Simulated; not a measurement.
**Single-point calculation of ZrS2**

System: ZrS2 (P-3m1, 3 atoms in the cell).
Method: DFT PBEsol, scalar-relativistic, plane waves, PAW, PAW set soft_1, no spin polarisation.

The structure derives from an entry of the Crystallography Open Database. Figures and captions count atoms from 1; the log counts them from 0 in places.

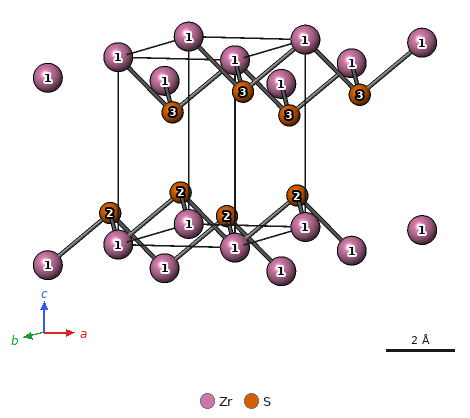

**Figure 1.** The structure (ball-and-stick view of the cell of the calculation, repeated 2 × 2 × 1, seen at an oblique angle; atoms are numbered from 1 in the order of the input). Near neighbours in the crystal (not all of them lie inside the picture): Zr has 6 S at 2.44 Å; S has 3 Zr at 2.44 Å.

Input:
```yaml
crystal:
  lattice:
    - [3.4589, 0.0, 0.0]
    - [-1.72945, 2.9954952691, 0.0]
    - [0.0, 0.0, 5.6507]
  atoms:
    - { symbol: Zr, position: [0.0, 0.0, 0.0] }
    - { symbol: S, position: [0.3333333333, 0.6666666667, 0.2468067758] }
    - { symbol: S, position: [0.6666666667, 0.3333333333, 0.7531932242] }
basis:
  ecutwfc: 420
kpoints:
  mp_grid: { grid: [9, 9, 6] }
hamiltonian:
  xc: pbesol
  pseudopotentials: { kind: paw, paw: { folder: soft_1 } }
scf:
  occupations: { method: gaussian, width: 0.05 }
output:
  forces: true
  stress: true
  eigenvalues: true
  write_density: true
  write_potential: true
  elf: true
  volumetric_format: npy
```

Run on 1 thread of Arm Neoverse N1, 98 GiB of memory available, shared host.

Launched with:
```bash
dft run input.yaml --threads 1 --pin off --max-ram 2048MiB --backend cpu --events-out ev --progress --plain --runs-dir out
```

Log:
```
Warning: [file] the record states the generating functional pbe (its physics header spells it `PBE`), which answers neither for hamiltonian.xc's functional nor for the pbesol family's — results may be inconsistent (PPs are generated against a specific XC)
Warning: [file] the record states the generating functional pbe (its physics header spells it `PBE`), which answers neither for hamiltonian.xc's functional nor for the pbesol family's — results may be inconsistent (PPs are generated against a specific XC)
Engine: dft, aarch64-unknown-linux-gnu
Pseudopotentials: kind: paw
Pseudopotential: Zr, paw, valence charge 12, recommended cutoff 420 eV (normal), [file]
Pseudopotential: S, paw, valence charge 6, recommended cutoff 420 eV (normal), [file]
Functional definition: PBEsol
  exchange = pbesol_x
  correlation = pbesol_c
Crystal: 3 atoms, lattice volume = 58.548 Å³
Basis set: ecut = 420 eV, 1129 PW (Γ), exchange–correlation on 48×48×80 points (8 copies of the dense FFT grid, shifted against one another)
Bands: 16, of which v1, the nominal top of the filled ones, is band 12 counted from 1 (11 counted from 0)
Symmetry: 12 space group operations
Space group: P-3m1 (ITA 164), of the structure as read, at distance tolerance 3.9e-5 Å
k-points: 62 of 486
Non-local potential: Zr, projectors of the file, l = 0: 3, l = 1: 2, l = 2: 2, l = 3: 1
Non-local potential: S, projectors of the file, l = 0: 2, l = 1: 2, l = 2: 1
PAW form: soft (Blöchl's): semilocal exchange-correlation on the pseudo side does not see the compensation charge
PAW frozen core: Zr, regenerated for the run's functional, and the local potential with it (the file was generated under x = pbe(κ = 0.804, μ = 0.2195149727645171), c = pbe(β = 0.06672455060314922))
PAW frozen core: S, regenerated for the run's functional, and the local potential with it (the file was generated under x = pbe(κ = 0.804, μ = 0.2195149727645171), c = pbe(β = 0.06672455060314922))
PAW one-centre angular grid: Zr, 590 points (default); XC on 64 Gauss nodes
PAW one-centre angular grid: S, 110 points (default); XC on 64 Gauss nodes
Initial density: superposition of atomic densities (chi_scale 0.1, normalization cell, long waves kept (reshape's long-wave potential 0.04 eV rms))
Initial wavefunctions: pseudopotential atomic-orbital guess
Functional: x = pbesol(κ = 0.804, μ = 0.12345679012345678), c = pbesol(β = 0.046)
SCF iter   1: F=—  HF=-5904.720933 eV  |F-HF|=—  |Δ(HF+E_count)|=         —  Δρ=6.36e-2  dr2=8.94e0  ethr=3.10e-3  ⟨swp⟩=6.5  Hψ=6257  notcnv=0
preconditioner: auto → none  [insulator: Δε(μ)=0.272 eV  Ē_g=8.064 eV  σ=0.050 eV  W_gap=1.00  n_scr=10 (ndim 8)  ℏωp=19.4 eV  f_vac=0.000  D(μ)=0.00/eV (n_scr^D=0)  ε∞_Penn≈6.8]
SCF iter   2: F=—  HF=-5903.008413 eV  |F-HF|=—  |Δ(HF+E_count)|=    1.71e0  Δρ=2.58e-2  dr2=8.29e-1  ethr=3.10e-3  ⟨swp⟩=5.5  Hψ=3170  notcnv=0
SCF iter   3: F=—  HF=-5902.763419 eV  |F-HF|=—  |Δ(HF+E_count)|=   2.45e-1  Δρ=9.18e-3  dr2=4.86e-2  ethr=3.10e-3  ⟨swp⟩=2.5  Hψ=1795  notcnv=0
SCF iter   4: F=—  HF=-5902.754566 eV  |F-HF|=—  |Δ(HF+E_count)|=   8.85e-3  Δρ=1.93e-3  dr2=1.37e-3  ethr=2.02e-4  ⟨swp⟩=2.5  Hψ=1687  notcnv=0
SCF iter   5: F=—  HF=-5902.754657 eV  |F-HF|=—  |Δ(HF+E_count)|=   9.11e-5  Δρ=1.97e-4  dr2=2.08e-5  ethr=5.69e-6  ⟨swp⟩=2.5  Hψ=1694  notcnv=0
SCF iter   6: F=—  HF=-5902.754651 eV  |F-HF|=—  |Δ(HF+E_count)|=   6.66e-6  Δρ=4.89e-5  dr2=1.30e-6  ethr=8.66e-8  ⟨swp⟩=2.1  Hψ=1645  notcnv=0
SCF iter   7: F=-5902.754650 eV  HF=-5902.754651 eV  |F-HF|=1.22e-8  |Δ(HF+E_count)|=   1.61e-7  Δρ=6.87e-6  dr2=2.66e-8  ethr=4.17e-10  ⟨swp⟩=12.9  Hψ=8952  notcnv=0
SCF 1 converged in 7 iterations: F = -5902.754650 eV  dr2 = 2.66e-8
  greatest PAW one-centre occupation: 0.996 electrons in one spin orbital (limit 2), on the Zr atom at site 0 (counted from 0), in its partial waves of l = 0
```

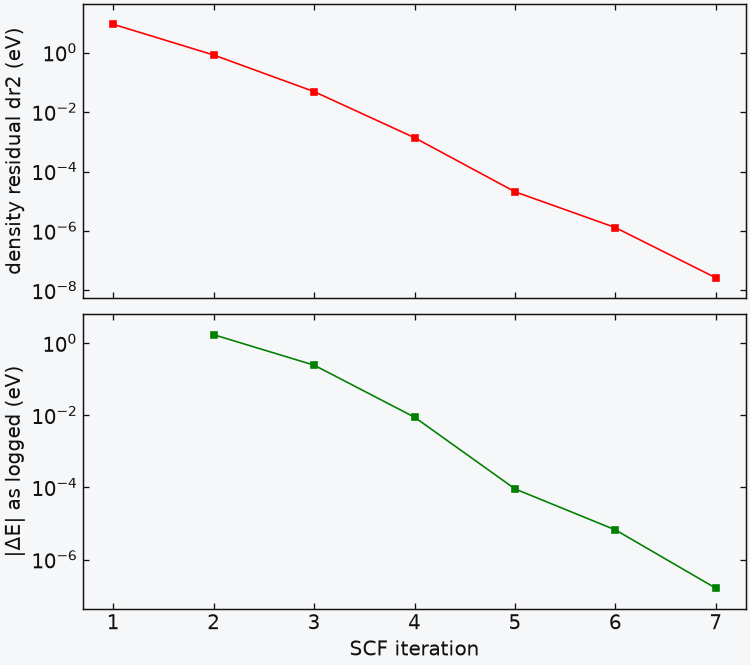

**Figure 2.** Convergence of the self-consistent field: density residual dr2 and size of the energy change against the SCF iteration. The residual falls at every step.

```
SCF converged after 7 iterations
Free energy (F): -5902.754650 eV
Harris-Foulkes:  -5902.754651 eV  (|F-HF|=1.22e-8)
Internal energy: -5902.754650 eV  (E = F + TS)
E sigma→0 (E₀):  -5902.754650 eV
Fermi energy:    9.343103 eV
--- Per-component energies (eV) ---
  E_band       = -120.681852
  E_kinetic    = 537.747804
  E_local      = -1219.577120  (includes V_loc(G=0)·N_el)
  E_nonlocal   = 145.154054
  E_hartree    = 442.169554
  E_xc         = -334.065808
  E_vxc        = -353.229097  (∫ρ·V_xc dr)
  E_paw        = -4094.724091  (= ΣΔE_a)
  E_vpaw       = -115.115989  (= ΣTr[D̂ρ^β])
  E_aug_tail   = -0.000025  (compensation charges beyond the density's cutoff)
  E_ewald      = -1379.748639
  E_core_change = 0.289620  (= ΣΔE_core)
  E_smearing   = -0.000000  (= −TS)
  E_closure    = -0.000000  (closes the sum)
  Σ components = -5902.754650   (vs F -5902.754650, Δ=0.00e0)
--- Forces (eV/Å), atoms counted from 1 ---
  atom   1  Zr     0.00000000    -0.00000000     0.00000000
  atom   2  S      0.00000000    -0.00000000     1.92158374
  atom   3  S      0.00000000     0.00000000    -1.92158374
  max |Σ_I F_I| component: 4.44e-16 eV/Å
--- Stress (GPa, compression-positive) ---
       18.670374       0.000000       0.000000
        0.000000      18.670374       0.000000
       -0.000000       0.000000      15.382334
  P = ⅓ Tr σ = 17.5744 GPa (175.744 kbar)
--- Band table (eV; the first three rows and the last of 62) ---
  k-point 0: bands = ["-39.3100", "-17.5997", "-17.3037", "-17.3037", "-4.4547", "-2.4060", "3.6731", "5.7544", "5.7544", "8.9613", "9.0423", "9.0423", "10.5648", "10.5648", "11.3520", "14.4954"]
  k-point 1: bands = ["-39.3100", "-17.6002", "-17.3037", "-17.3037", "-4.3834", "-2.5406", "3.9307", "5.7652", "5.7652", "8.3970", "8.9963", "8.9963", "10.5517", "10.5517", "11.6565", "14.6280"]
  k-point 2: bands = ["-39.3100", "-17.6011", "-17.3037", "-17.3037", "-4.2079", "-2.8344", "4.5804", "5.7872", "5.7872", "7.3487", "8.9072", "8.9072", "10.5248", "10.5248", "12.0120", "14.9138"]
  k-point 61: bands = ["-39.2573", "-17.6745", "-17.6745", "-17.4515", "-2.7004", "-2.7004", "4.8499", "4.8499", "5.5343", "6.6826", "6.8784", "6.8784", "11.5610", "12.0786", "12.0786", "15.3872"]
```

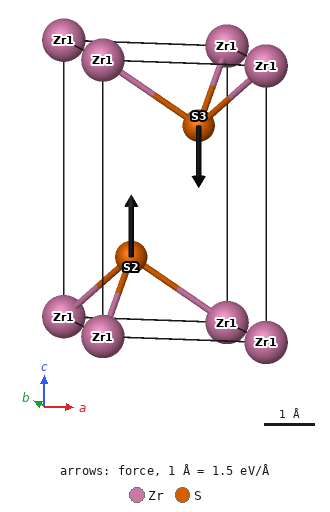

**Figure 3.** Forces on the atoms as black arrows (ball-and-stick view of the cell of the calculation, seen slightly off an axis; atoms are numbered from 1 in the order of the input). The largest act on S2, S3 (1.92 eV/Å). The geometry is not a stationary point of this energy.

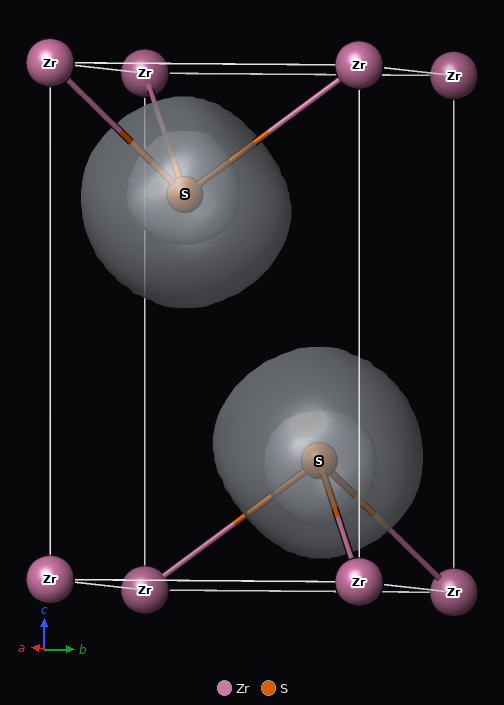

**Figure 4.** Isosurface of the electron localisation function at 0.75 (grey), seen at an oblique angle. Core shells and regions of very low density are left out. Sticks mark near contacts. The outline is the cell set on symmetry axes. Values along the shortest contacts: Zr–S (2.44 Å): the ELF is about 0.35 at the midpoint. Core electrons are frozen (PAW), so the fields are smoothed inside the atomic spheres.

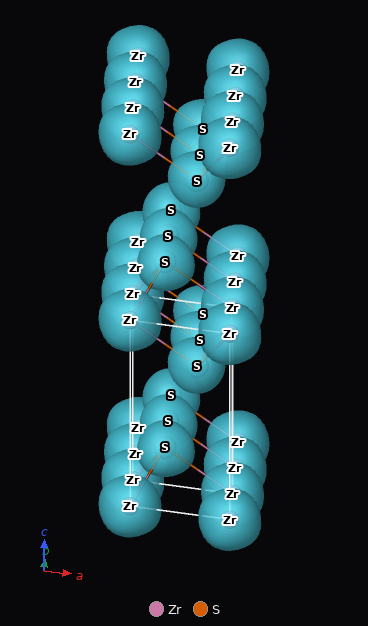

**Figure 5.** Isosurface of the valence electron density at 0.8 e/Å³ (cyan), seen at an oblique angle. Sticks mark near contacts. The outline is the cell set on symmetry axes. At this value the density breaks into separate islands; it holds about 50 % of the electrons treated as valence (semicore included). It is pinched off along the Zr–S (2.44 Å) contacts. On the grid the lowest density along these lines, outside the cores, is 0.53 e/Å³ (Zr–S, 2.44 Å).

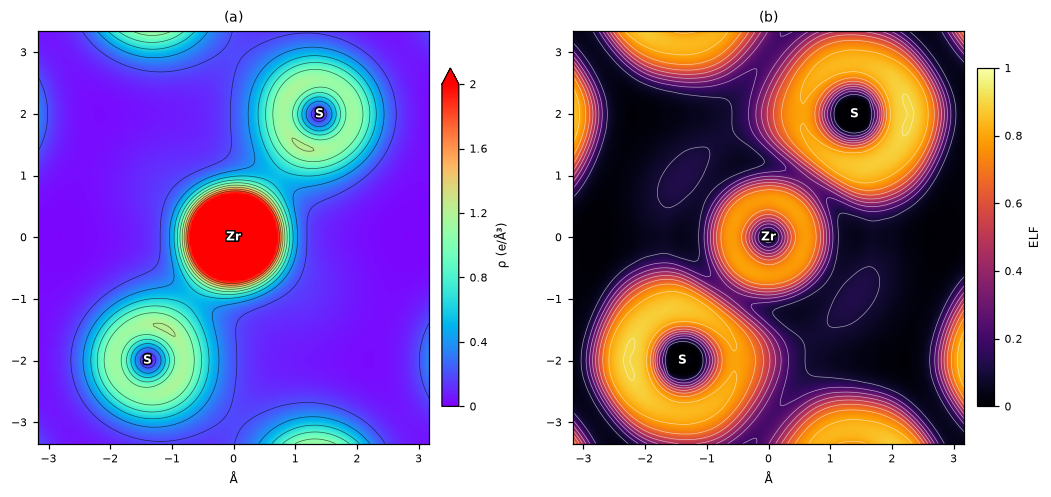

**Figure 6.** (a) valence charge density (pseudo); (b) ELF on the (110) plane of the conventional cell. Atoms in the plane: Zr and S. Zr–S (2.44 Å): the density is about 0.53 e/Å³ at the midpoint; the ELF is about 0.35 at the midpoint. Away from the nuclei the density in this plane falls to 0.02 e/Å³ at its lowest. The strong features right at Zr lie inside the PAW spheres (semicore, d or f shells) and say nothing about bonding.

Key numbers:

```csv
quantity,value
outcome,converged
space group (tolerance 0.01 Å),P-3m1 (164)
electrons treated,24
free energy,−5902.7547 eV
Fermi energy,9.343 eV
gap on the k-point mesh,0.60 eV
pressure,17.57 GPa
largest force (length of the vector),1.922 eV/Å
wall time,8.3 s
peak memory,0.33 GiB
```

Warnings of the run: the PAW datasets were made with another functional. The cell is under a pressure of 17.6 GPa at this level, so it is not at its equilibrium volume.
